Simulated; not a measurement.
**Run report: BH$_{3}$O$_{3}$, geometry relaxation**

System: BH$_{3}$O$_{3}$.
Method: RKS PBE-D4/def2-TZVP.

The geometry: GFN2-xTB start. Figures and captions count atoms from 1; the log counts them from 0 in places.

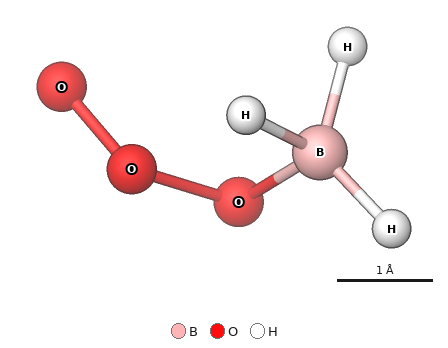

Fig. 1: The input geometry (ball-and-stick view, seen at a tilt).

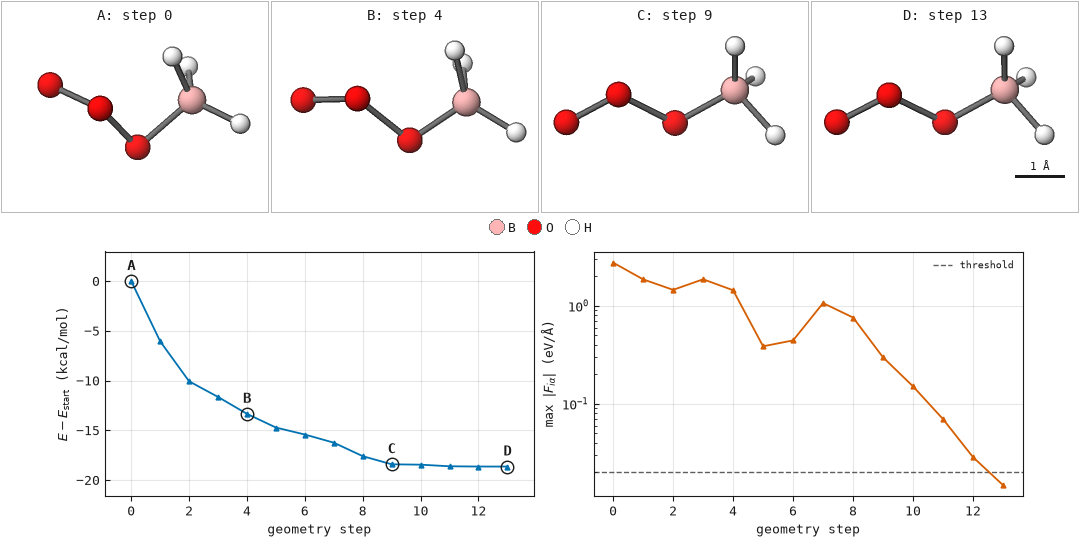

Fig. 2: Frames of the relaxation (ball-and-stick view, seen at a tilt) above the curves, on which the letters mark them (the first geometry is step 0 here and step 1 in the log).

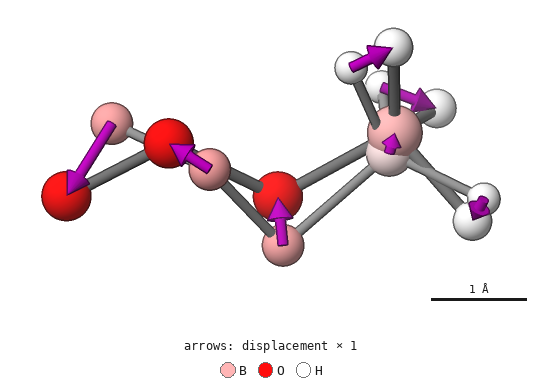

Fig. 3: Start (faint) and end (solid) with the displacements as pink arrows, at true length (ball-and-stick view, seen at a tilt). The two geometries are laid on each other by the best rigid fit. The largest move after the best rigid fit is that of O4, 0.93 Å. By element the largest moves are O 0.93 Å, H 0.63 Å, B 0.23 Å. Among the contacts that change: O2–O3 1.377 → 1.518 Å, B1–H7 1.178 → 1.251 Å, B1–O3 1.486 → 1.425 Å, B1–H5 1.197 → 1.251 Å. Among the angles that change: H5–B1–H7 125.0° → 93.1°, H5–B1–H6 92.7° → 117.6°, B1–O3–O2 89.9° → 112.6°. Over 13 geometry steps the energy falls by 18.6 kcal/mol. Largest force component: 2.8 eV/Å at the start, 0.015 eV/Å at the end. (Atoms are counted from 1 in the order of the input.)

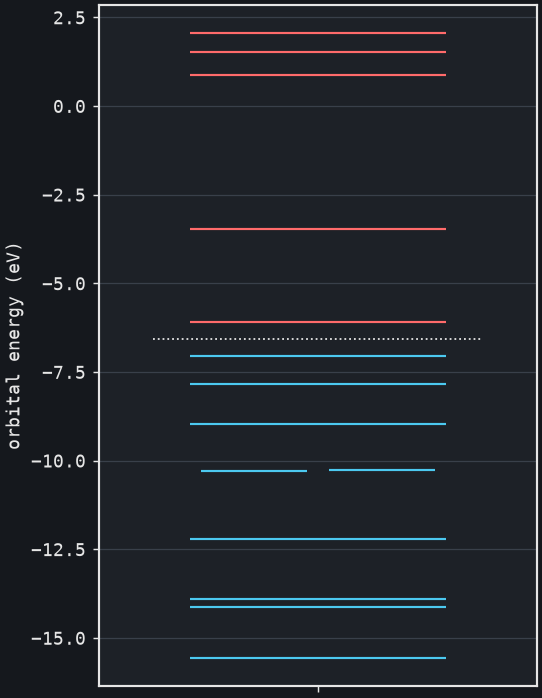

Fig. 4: Orbital energies near the frontier; the dotted line parts filled from empty levels, and levels within 0.02 eV of each other stand side by side. Highest filled −7.05 eV, lowest empty −6.08 eV, 0.97 eV apart.

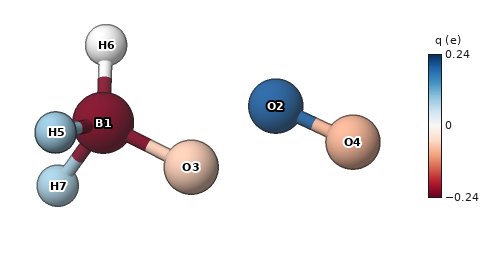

Fig. 5: Mulliken charges, as the colour of each atom (ball-and-stick view, seen at a tilt; atoms are numbered from 1 in the order of the input). By element: B −0.23, O −0.08 to +0.20 and H 0.00 to +0.09 e.

The input and output of the run follow.

## The input
```yaml
crystal:
  periodic: [false, false, false]
  atoms:
    - {symbol: B, position_ang: [-0.540390, 0.557240, -0.132450]}
    - {symbol: O, position_ang: [0.893200, -0.867900, -0.244280]}
    - {symbol: O, position_ang: [-0.473860, -0.902640, -0.401970]}
    - {symbol: O, position_ang: [1.359880, -1.528960, 0.705870]}
    - {symbol: H, position_ang: [-0.803120, 0.656900, 1.030810]}
    - {symbol: H, position_ang: [0.626480, 0.923040, 0.039410]}
    - {symbol: H, position_ang: [-1.062190, 1.162320, -0.997390]}
basis:
  gaussian: {orbitals: def2-TZVP}
hamiltonian: {xc: pbe, dispersion: d4}
scf: {lower_state_search: "off"}
output: {orbitals: {seedname: orbitals}}
relax: {f_tol: 0.02, max_steps: 100}
```

Launched with:
```bash
dft run in.yaml --threads 2 --pin off --events-out ev --progress --plain --max-ram 4352MiB
```

## The program's output
```
Functional definition: PBE
  name "PBE"
  cite "Perdew, Burke & Ernzerhof, Phys. Rev. Lett. 77, 3865 (1996) doi:10.1103/PhysRevLett.77.3865"
  parent pbe
  parameter kappa = 0.804
  parameter beta = 0.06672455060314922
  exchange = pbe_x(kappa = kappa, mu = beta*pi^2/3)
  correlation = pbe_c(beta = beta)
these checks for a lower state are left out or cut short: stability, starts, cluster_reference, orbital_swaps, neighbouring_geometries, increment
754 factors; their error is unknown
mean field evaluation 1: about -6844.4642 eV, gradient 6.3e1 eV
mean field evaluation 2: about -6714.5016 eV, gradient 2.5e2 eV
mean field evaluation 4: about -6853.0935 eV, gradient 2.8e1 eV
mean field evaluation 8: about -6854.4385 eV, gradient 2.6e0 eV
mean field evaluation 16: about -6854.4479 eV, gradient 5.0e-3 eV
mean field -6854.44794463 eV, -251.8963158533 hartree, gradient 8.2e-6 eV, S^2 0.000000; 0 other end points of the search recorded, 0 dependent functions left out
the calculation of the forces begins
reference -6854.44797946 eV, -251.8963171334 hartree; 16, 16 occupied and 126, 126 virtual orbitals, 754 factors
relax step   1: F+E_penalty+E_count = -6854.53105712 eV  Δ(F+E_penalty+E_count) = +0.000e0 eV  max|allowed force component| = 2.757e0 eV/Å  Δτ_max = 0.0000 Å  (22 SCF iters, accepted)
these checks for a lower state are left out or cut short: stability, starts, cluster_reference, orbital_swaps, neighbouring_geometries, increment
754 factors; their error is unknown
mean field evaluation 32: about -6854.7109 eV, gradient 9.1e-7 eV
mean field -6854.71085759 eV, -251.9059777267 hartree, gradient 1.2e-6 eV, S^2 0.000000; 0 other end points of the search recorded, 0 dependent functions left out
[... from here on the field's lines of each further geometry are left out, up to the last ...]
relax step   2: F+E_penalty+E_count = -6854.79343264 eV  Δ(F+E_penalty+E_count) = -2.624e-1 eV  max|allowed force component| = 1.861e0 eV/Å  Δτ_max = 0.1482 Å  (30 SCF iters, accepted)
relax step   3: F+E_penalty+E_count = -6854.96766495 eV  Δ(F+E_penalty+E_count) = -1.742e-1 eV  max|allowed force component| = 1.455e0 eV/Å  Δτ_max = 0.1947 Å  (30 SCF iters, accepted)
relax step   4: F+E_penalty+E_count = -6855.03578955 eV  Δ(F+E_penalty+E_count) = -6.812e-2 eV  max|allowed force component| = 1.865e0 eV/Å  Δτ_max = 0.1024 Å  (31 SCF iters, accepted)
relax step   5: F+E_penalty+E_count = -6855.10945110 eV  Δ(F+E_penalty+E_count) = -7.366e-2 eV  max|allowed force component| = 1.441e0 eV/Å  Δτ_max = 0.0899 Å  (23 SCF iters, accepted)
relax step   6: F+E_penalty+E_count = -6855.16912433 eV  Δ(F+E_penalty+E_count) = -5.967e-2 eV  max|allowed force component| = 3.866e-1 eV/Å  Δτ_max = 0.1158 Å  (32 SCF iters, accepted)
relax step   7: F+E_penalty+E_count = -6855.19952385 eV  Δ(F+E_penalty+E_count) = -3.040e-2 eV  max|allowed force component| = 4.438e-1 eV/Å  Δτ_max = 0.1170 Å  (32 SCF iters, accepted)
relax step   8: F+E_penalty+E_count = -6855.23495568 eV  Δ(F+E_penalty+E_count) = -3.543e-2 eV  max|allowed force component| = 1.066e0 eV/Å  Δτ_max = 0.1980 Å  (31 SCF iters, accepted)
relax step   9: F+E_penalty+E_count = -6855.29384714 eV  Δ(F+E_penalty+E_count) = -5.889e-2 eV  max|allowed force component| = 7.594e-1 eV/Å  Δτ_max = 0.1995 Å  (32 SCF iters, accepted)
relax step  10: F+E_penalty+E_count = -6855.32932385 eV  Δ(F+E_penalty+E_count) = -3.548e-2 eV  max|allowed force component| = 2.980e-1 eV/Å  Δτ_max = 0.0686 Å  (25 SCF iters, accepted)
relax step  11: F+E_penalty+E_count = -6855.33090826 eV  Δ(F+E_penalty+E_count) = -1.584e-3 eV  max|allowed force component| = 1.508e-1 eV/Å  Δτ_max = 0.0528 Å  (25 SCF iters, accepted)
relax step  12: F+E_penalty+E_count = -6855.33791748 eV  Δ(F+E_penalty+E_count) = -7.009e-3 eV  max|allowed force component| = 6.988e-2 eV/Å  Δτ_max = 0.0312 Å  (25 SCF iters, accepted)
the calculation of the forces begins
reference -6855.26247290 eV, -251.9262492153 hartree; 16, 16 occupied and 126, 126 virtual orbitals, 754 factors
relax step  13: F+E_penalty+E_count = -6855.33904989 eV  Δ(F+E_penalty+E_count) = -1.132e-3 eV  max|allowed force component| = 2.861e-2 eV/Å  Δτ_max = 0.0239 Å  (25 SCF iters, accepted)
these checks for a lower state are left out or cut short: stability, starts, cluster_reference, orbital_swaps, neighbouring_geometries, increment
754 factors; their error is unknown
mean field -6855.26251990 eV, -251.9262509426 hartree, gradient 9.4e-7 eV, S^2 0.000000; 0 other end points of the search recorded, 0 dependent functions left out
the calculation of the forces begins
reference -6855.26255584 eV, -251.9262522634 hartree; 16, 16 occupied and 126, 126 virtual orbitals, 754 factors
relax step  14: F+E_penalty+E_count = -6855.33912847 eV  Δ(F+E_penalty+E_count) = -7.858e-5 eV  max|allowed force component| = 1.485e-2 eV/Å  Δτ_max = 0.0066 Å  (26 SCF iters, accepted)
Total energy: -6855.33916441 eV, -251.9290675762 hartree
Atom 0 at    -0.413212     0.744084    -0.066822 Å, force     0.011377     0.014848    -0.000178 eV/Å
Atom 1 at     1.201021    -1.089854     0.098227 Å, force     0.003465    -0.004215    -0.000344 eV/Å
Atom 2 at    -0.255827    -0.666716     0.057458 Å, force    -0.003215    -0.012508     0.001281 eV/Å
Atom 3 at     1.374654    -2.300508     0.205711 Å, force    -0.002185     0.005459    -0.000484 eV/Å
Atom 4 at    -1.248816     1.031209     0.819505 Å, force    -0.003215    -0.000208     0.003044 eV/Å
Atom 5 at     0.590178     1.409373    -0.123933 Å, force    -0.004019    -0.001647    -0.000006 eV/Å
Atom 6 at    -1.247999     0.872411    -0.990146 Å, force    -0.002208    -0.001729    -0.003312 eV/Å
Dipole moment:     0.054330    -0.019462     0.002007 e Å
Checks for a lower state left out: stability, starts, cluster_reference, orbital_swaps, neighbouring_geometries, increment
```

## Trajectory as extended XYZ (Å, eV, eV/Å), 14 frames, from step=1 to step=14
```
7
Properties=species:S:1:pos:R:3:forces:R:3 step=1 energy=-6854.53106
B    -0.5404    0.5572   -0.1325   -0.7310   0.3856  -1.2401
O     0.8932   -0.8679   -0.2443    2.7567  -0.2656   0.2258
O    -0.4739   -0.9026   -0.4020   -1.9458  -0.5592   0.0639
O     1.3599   -1.5290    0.7059   -0.1460  -0.4484   0.0285
H    -0.8031    0.6569    1.0308    0.1482   0.0059   0.8797
H     0.6265    0.9230    0.0394    0.3595   0.4897   0.3442
H    -1.0622    1.1623   -0.9974   -0.4416   0.3919  -0.3019
7
Properties=species:S:1:pos:R:3:forces:R:3 step=2 energy=-6854.79343
B    -0.5591    0.5797   -0.1780   -0.4943  -0.0569  -0.8912
O     0.9558   -0.8755   -0.1773    1.8607  -1.1612   0.6359
O    -0.4355   -0.8970   -0.4099   -1.0270   0.7071   0.0262
O     1.3504   -1.6767    0.7128   -0.1969   0.3674  -0.4495
H    -0.7453    0.6690    1.0289   -0.0081   0.0372   0.3569
H     0.5967    1.0185    0.0422    0.0800   0.1135   0.2299
H    -1.1631    1.1820   -1.0186   -0.2144  -0.0069   0.0917
7
Properties=species:S:1:pos:R:3:forces:R:3 step=3 energy=-6854.96767
B    -0.5727    0.6291   -0.2547    0.3394  -0.6554  -0.2571
O     1.0825   -0.9648   -0.1229    0.4913  -1.2007   1.4546
O    -0.3692   -0.8340   -0.4167   -0.5484   1.1182  -0.1129
O     1.3352   -1.8687    0.7405   -0.2192   1.1596  -1.2699
H    -0.6930    0.7067    1.0037   -0.1102   0.0998  -0.1446
H     0.5618    1.1388    0.0740   -0.2799  -0.1276  -0.1423
H    -1.3446    1.1929   -1.0238    0.3269  -0.3939   0.4721
7
Properties=species:S:1:pos:R:3:forces:R:3 step=4 energy=-6855.03579
B    -0.5629    0.6296   -0.2659    0.1058  -0.2236   0.0443
O     1.1062   -0.9382   -0.0397    0.3068  -1.8648   0.9872
O    -0.3562   -0.7930   -0.4137   -0.1113   0.8176  -0.1617
O     1.3252   -1.9564    0.6886   -0.0816   1.4519  -0.9430
H    -0.6968    0.7331    0.9938   -0.1829   0.1882  -0.1750
H     0.5573    1.1713    0.0496   -0.2944  -0.1174  -0.0850
H    -1.3728    1.1537   -1.0126    0.2576  -0.2519   0.3332
7
Properties=species:S:1:pos:R:3:forces:R:3 step=5 energy=-6855.10945
B    -0.5466    0.6287   -0.2546    0.1712   0.2912   0.1823
O     1.1299   -0.9671   -0.0367    0.2592  -1.4412   0.9073
O    -0.3570   -0.7589   -0.3923   -0.0468  -0.0743  -0.1763
O     1.3407   -1.9997    0.6502   -0.0766   1.1783  -0.8045
H    -0.7605    0.7962    0.9864   -0.0864   0.1088  -0.1082
H     0.5516    1.1895    0.0465   -0.1469  -0.0530  -0.0503
H    -1.3582    1.1113   -0.9995   -0.0737  -0.0099   0.0495
7
Properties=species:S:1:pos:R:3:forces:R:3 step=6 energy=-6855.16912
B    -0.5302    0.6438   -0.2460    0.2644   0.1174   0.3866
O     1.1636   -1.0155    0.0155    0.1628  -0.2199   0.1901
O    -0.3370   -0.7405   -0.3779   -0.0836  -0.1127   0.0457
O     1.3692   -2.0845    0.5853   -0.0761   0.2024  -0.1983
H    -0.8334    0.8844    0.9689   -0.0611  -0.0655  -0.1390
H     0.5384    1.2352    0.0327   -0.0009   0.0023  -0.0888
H    -1.3706    1.0771   -0.9785   -0.2055   0.0758  -0.1963
7
Properties=species:S:1:pos:R:3:forces:R:3 step=7 energy=-6855.19952
B    -0.5147    0.6640   -0.2209    0.3215   0.1796   0.4438
O     1.1949   -1.0498    0.0582   -0.0930   0.0728   0.0359
O    -0.3284   -0.7226   -0.3191    0.0763  -0.1285   0.1164
O     1.3979   -2.1662    0.5067   -0.0583  -0.0026  -0.0907
H    -0.9286    0.9501    0.9577   -0.0223  -0.1431  -0.2215
H     0.5443    1.2784    0.0019   -0.0389  -0.0097  -0.1110
H    -1.3655    1.0461   -0.9844   -0.1852   0.0315  -0.1728
7
Properties=species:S:1:pos:R:3:forces:R:3 step=8 energy=-6855.23496
B    -0.4735    0.7069   -0.1654    0.2234   0.2048   0.4890
O     1.2297   -1.0951    0.1395   -0.1511  -0.8140   0.1038
O    -0.3039   -0.6911   -0.2029    0.2765  -0.0346   0.2248
O     1.4313   -2.2947    0.3598   -0.3091   1.0658  -0.2574
H    -1.1030    1.0271    0.9328    0.1870  -0.2527  -0.5175
H     0.5684    1.3627   -0.0733   -0.2258  -0.1149  -0.0633
H    -1.3490    0.9842   -0.9905   -0.0008  -0.0545   0.0206
7
Properties=species:S:1:pos:R:3:forces:R:3 step=9 energy=-6855.29385
B    -0.3977    0.7178   -0.1191   -0.4172   0.7594   0.3019
O     1.1925   -1.0696    0.0938   -0.0334  -0.0122   0.0014
O    -0.2259   -0.6867   -0.0193   -0.2138   0.2864  -0.0918
O     1.3303   -2.2747    0.2670    0.4671  -0.5652   0.0822
H    -1.1911    0.9909    0.8513    0.1627  -0.1225  -0.3062
H     0.5879    1.4337   -0.0944   -0.1609  -0.2846  -0.1182
H    -1.2960    0.8886   -0.9793    0.1955  -0.0612   0.1307
7
Properties=species:S:1:pos:R:3:forces:R:3 step=10 energy=-6855.32932
B    -0.4044    0.7443   -0.0893   -0.1214   0.2011   0.2116
O     1.2053   -1.0936    0.1272    0.1269  -0.2540  -0.0150
O    -0.2326   -0.6663    0.0049   -0.1563  -0.0483   0.0358
O     1.3629   -2.3150    0.2219   -0.0455   0.2980  -0.0147
H    -1.2416    1.0186    0.8357    0.2302  -0.0967  -0.2389
H     0.5906    1.4323   -0.1276   -0.1071  -0.0813   0.0073
H    -1.2801    0.8798   -0.9728    0.0732  -0.0188   0.0140
7
Properties=species:S:1:pos:R:3:forces:R:3 step=11 energy=-6855.33091
B    -0.4151    0.7498   -0.0775    0.0593   0.1091   0.0986
O     1.1978   -1.0939    0.0978    0.0219  -0.1454   0.0531
O    -0.2469   -0.6650    0.0090    0.0333  -0.0102   0.0928
O     1.3563   -2.3076    0.2301    0.0055   0.1463  -0.0515
H    -1.2209    1.0216    0.8538    0.0417  -0.0619  -0.1508
H     0.5734    1.4465   -0.1169   -0.0305  -0.1272   0.0013
H    -1.2446    0.8486   -0.9964   -0.1312   0.0893  -0.0435
7
Properties=species:S:1:pos:R:3:forces:R:3 step=12 energy=-6855.33792
B    -0.4135    0.7483   -0.0792    0.0488  -0.0236   0.0699
O     1.1998   -1.0913    0.1033    0.0474   0.0068   0.0018
O    -0.2489   -0.6658    0.0280   -0.0523  -0.0265   0.0241
O     1.3686   -2.3028    0.2216   -0.0237   0.0335  -0.0121
H    -1.2333    1.0218    0.8306    0.0085  -0.0124  -0.0305
H     0.5876    1.4187   -0.1182   -0.0102  -0.0030  -0.0186
H    -1.2603    0.8711   -0.9860   -0.0185   0.0251  -0.0345
7
Properties=species:S:1:pos:R:3:forces:R:3 step=13 energy=-6855.33905
B    -0.4120    0.7454   -0.0688   -0.0184  -0.0213  -0.0069
O     1.2009   -1.0899    0.0983   -0.0138  -0.0024   0.0011
O    -0.2558   -0.6673    0.0509    0.0163   0.0286   0.0055
O     1.3732   -2.3001    0.2108    0.0094  -0.0087  -0.0039
H    -1.2462    1.0265    0.8220    0.0034   0.0061  -0.0041
H     0.5909    1.4114   -0.1242   -0.0059  -0.0055   0.0027
H    -1.2510    0.8739   -0.9890    0.0091   0.0032   0.0056
7
Properties=species:S:1:pos:R:3:forces:R:3 step=14 energy=-6855.33913
B    -0.4132    0.7441   -0.0668    0.0114   0.0148  -0.0002
O     1.2010   -1.0899    0.0982    0.0035  -0.0042  -0.0003
O    -0.2558   -0.6667    0.0575   -0.0032  -0.0125   0.0013
O     1.3747   -2.3005    0.2057   -0.0022   0.0055  -0.0005
H    -1.2488    1.0312    0.8195   -0.0032  -0.0002   0.0030
H     0.5902    1.4094   -0.1239   -0.0040  -0.0016   0.0000
H    -1.2480    0.8724   -0.9901   -0.0022  -0.0017  -0.0033
```

## Key numbers

```csv
quantity,value
outcome,converged
total energy,−6855.3392 eV
mean-field energy,−6855.2626 eV
dispersion energy,−0.0766 eV
HOMO,−7.05 eV
LUMO,−6.08 eV
largest force (length of the vector) at the end,0.019 eV/Å
dipole moment,0.28 D
hardware,"2 threads of Arm Neoverse V2, 23 GiB of memory available, shared host"
wall time,14 s (CPU time 25 s)
peak memory,0.13 GiB
```
